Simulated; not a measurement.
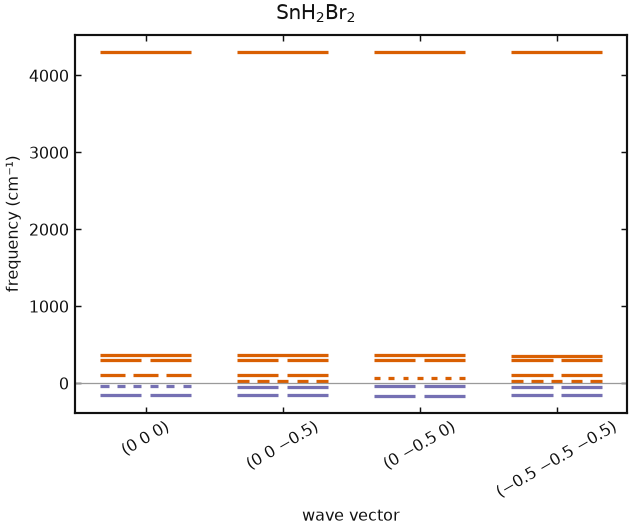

Plotted: phonon frequencies at several wave vectors (in fractions of the reciprocal vectors of the given cell) for SnH₂Br₂, space group I4/mmm (No. 139) (cell built by us, not taken from a database). Imaginary frequencies are drawn as negative.

The given structure:
```
CELL_PARAMETERS angstrom
-2.61432 2.61432 3.75128
2.61432 -2.61432 3.75128
2.61432 2.61432 -3.75128
ATOMIC_POSITIONS crystal
Sn 0.00000 0.00000 0.00000
H 0.54994 0.54994 0.00000
H 0.45006 0.45006 0.00000
Br 0.75000 0.25000 0.50000
Br 0.25000 0.75000 0.50000
```

Method: harmonic phonon frequencies at the irreducible points of a q mesh with atoms at rest in the given cell, q in fractions of the reciprocal cell vectors, no long-range term at q = 0, imaginary frequencies are negative, the first points where there are many; plane waves with PAW datasets. Level: PBE, no spin polarisation.

wave cutoff 420 eV; k mesh 8×8×8; occupations fixed; pressure 0 GPa; phonon method linear response; q mesh 2×2×2.

Question: Is the structure dynamically stable by these modes?

Answer: Imaginary modes appear at (0 0 0), (0 0 −0.5), (0 −0.5 0) and (−0.5 −0.5 −0.5), the softest at 160.4i cm⁻¹, so the structure is dynamically unstable.

Question: What is the highest frequency?

Answer: The highest mode among the wave vectors computed lies at 4301.6 cm⁻¹, at (0 0 0) (at the zone centre itself the field of polar modes is left out).

Note: vibrations at or below zero.

Time and hardware: the PBE phonon run behind this took 16 min of wall time on one thread of Arm Neoverse V1, with a peak memory of 1.5 GiB. Command: `dft run input.yaml --threads 1 --pin off --max-ram 2560MiB --backend cpu --events-out ev --progress --plain --runs-dir out`. The host was shared with other jobs. The program was a development build.
